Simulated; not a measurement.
**InH₃ (triplet): inputs that go wrong at distance In1–H2 = 2.101 Å**

2 inputs are run for InH₃ (triplet) as typed; the log has to tell whether the result can be used and what must change.

Computed with an electronic-structure code, Gaussian basis. Level: the settings change from run to run.

32 further runs of the same task are left out: 6 for a known fault of the program, 20 that didn't finish, 6 set aside as unsound or not needed.

**1. The system**

The geometry derives from a PBE0/def2-TZVP stationary point (not a proven minimum). One bond is set to the value named and the two fragments are kept rigid. No spin-orbit coupling is included. Elements past krypton take def2 core potentials.

4 atoms, charge 0, spin multiplicity 3.

Atoms are counted from 1 here; the program's logs count them from 0.

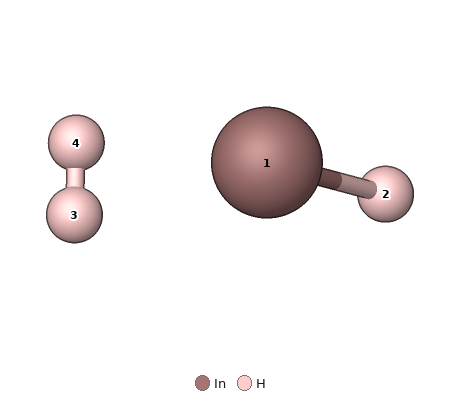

The geometry (indium brown, hydrogen pink); atoms are numbered from 1 in the order of the file.

**2. Input 1**

File in.yaml:

```yaml
crystal:
  periodic: [false, false, false]
  atoms:
    - {symbol: In, position_ang: [0.000000, 0.010546, -0.020142]}
    - {symbol: H, position_ang: [0.000000, -1.091070, -0.170644]}
    - {symbol: H, position_ang: [0.203501, -0.055114, 1.232582]}
    - {symbol: H, position_ang: [-0.203501, -0.055114, 1.232582]}
basis:
  gaussian: {orbitals: def2-SVP}
magnetization: {spin_polarized: false, initial_magnetization: 2}
hamiltonian: {pseudopotentials: {relativity: none}}
correlation: {method: fic_mrcisd_q_relaxed, electrons: outside_noble_gas, active_space: {window: {electrons: 2, orbitals: 4}}}
scf: {lower_state_search: full}
```

Launch:

```console
$ dft run in.yaml --threads 1 --pin off --events-out ev --progress --plain --max-ram 2393MiB
```

Log, shortened:

```text
Functional definition: HF
  name "HF"
  cite "Fock, Z. Phys. 61, 126 (1930) doi:10.1007/BF01340294"
  parent pbe
[...]
492 factors; integrals over basis functions are off by at most 2.8e-4 eV
[...]
mean field -5173.08822251 eV, -190.1074857320 hartree, gradient 9.6e-7 eV, S^2 2.000000; 4 other end points of the search recorded, 0 dependent functions left out
reference -5173.08822251 eV, -190.1074857320 hartree; 13, 11 occupied and 28, 30 virtual orbitals, 492 factors
state -5173.14937047 eV, -190.1097328783 hartree
contracted CI cycle   1: correlation 0.00000000 eV, 0.0000000000 hartree, residual 1.18e1 eV
contracted CI cycle   2: correlation -1.86916149 eV, -0.0686904179 hartree, residual 1.46e0 eV
contracted CI cycle   3: correlation -1.90281036 eV, -0.0699269908 hartree, residual 3.11e-1 eV
contracted CI cycle   4: correlation -1.90499462 eV, -0.0700072610 hartree, residual 1.02e-1 eV
contracted CI cycle   5: correlation -1.90522452 eV, -0.0700157097 hartree, residual 2.86e-2 eV
contracted CI cycle   6: correlation -1.90524302 eV, -0.0700163895 hartree, residual 8.84e-3 eV
contracted CI cycle   7: correlation -1.90524488 eV, -0.0700164578 hartree, residual 2.62e-3 eV
contracted CI cycle   8: correlation -1.90524501 eV, -0.0700164625 hartree, residual 6.62e-4 eV
state -5173.14937047 eV, -190.1097328783 hartree; corrected -5175.12584483 eV, -190.1823669714 hartree
Total energy: -5175.12584483 eV, -190.1823669714 hartree
```

Wall time 6.5 s (1 thread of AMD EPYC, shared host).

What is wrong: The run converged, which proves nothing about the input. The coordinates are scaled by the bohr-ångström factor. The shortest distance is 0.41 Å, against 0.77 Å in the geometry of step 1. Its energy belongs to another geometry. To mend it, restore the coordinates in ångström.

**3. Input 2**

File in.yaml:

```yaml
crystal:
  periodic: [false, false, false]
  atoms:
    - {symbol: In, position_ang: [0.000000, 0.019928, -0.038062]}
    - {symbol: H, position_ang: [0.000000, -2.061735, -0.322456]}
    - {symbol: H, position_ang: [0.384545, -0.104146, 2.329142]}
    - {symbol: H, position_ang: [-0.384545, -0.104146, 2.329142]}
basis:
  gaussian: {orbitals: def2-SVP}
magnetization: {spin_polarized: false, initial_magnetization: 6}
correlation: {method: mp2, electrons: outside_noble_gas}
output: {forces: true}
```

Launched as before.

Log, shortened:

```text
Functional definition: HF
  name "HF"
  cite "Fock, Z. Phys. 61, 126 (1930) doi:10.1007/BF01340294"
  parent pbe
[...]
494 factors; integrals over basis functions are off by at most 6.3e-4 eV
[...]
mean field -5178.57390171 eV, -190.3090807245 hartree, gradient 5.0e-7 eV, S^2 12.000000; 9 other end points of the search recorded, 0 dependent functions left out
[...]
9 core orbitals not correlated: weight in the atoms' cores, before any rotation towards them, 0.989 or more for the frozen orbitals, at most 0.018 for the correlated occupied ones
reference -5178.57390171 eV, -190.3090807245 hartree; 6, 0 occupied and 26, 32 virtual orbitals, 494 factors
second order -0.34268849 eV of doubles, -0.00001455 eV of singles
[...]
Total energy: -5178.91660475 eV, -190.3216748288 hartree
Atom 0 at     0.000000     0.019928    -0.038062 Å, force     0.000000     1.080032    -3.286516 eV/Å
Atom 1 at     0.000000    -2.061735    -0.322456 Å, force    -0.000000    -0.967557    -0.212858 eV/Å
Atom 2 at     0.384545    -0.104146     2.329142 Å, force    13.839569    -0.056237     1.749687 eV/Å
Atom 3 at    -0.384545    -0.104146     2.329142 Å, force   -13.839569    -0.056237     1.749687 eV/Å
Dipole moment:     0.000000    -0.281633     0.321646 e Å
```

Wall time 5.5 s (1 thread of AMD EPYC, shared host).

Diagnosis: The run converged, which proves nothing about the input. Far too many unpaired electrons are asked for. Its energy belongs to the state of multiplicity 7, not to the triplet that was meant. To mend it, set initial_magnetization to that of the wanted state.

**4. How the runs ended**

| input | level | ended | cause | time |
| --- | --- | --- | --- | --- |
| 1 | MRCISD+Q(relaxed)(2,4)/def2-SVP | converged | the coordinates are scaled by the bohr-ångström factor | 6.5 s |
| 2 | MP2 on ROHF/def2-SVP | converged | far too many unpaired electrons are asked for | 5.5 s |

2 converged. The input that converges on a wrong geometry or spin is the dangerous one: no error points at it, so geometry and ⟨S²⟩ have to be checked.
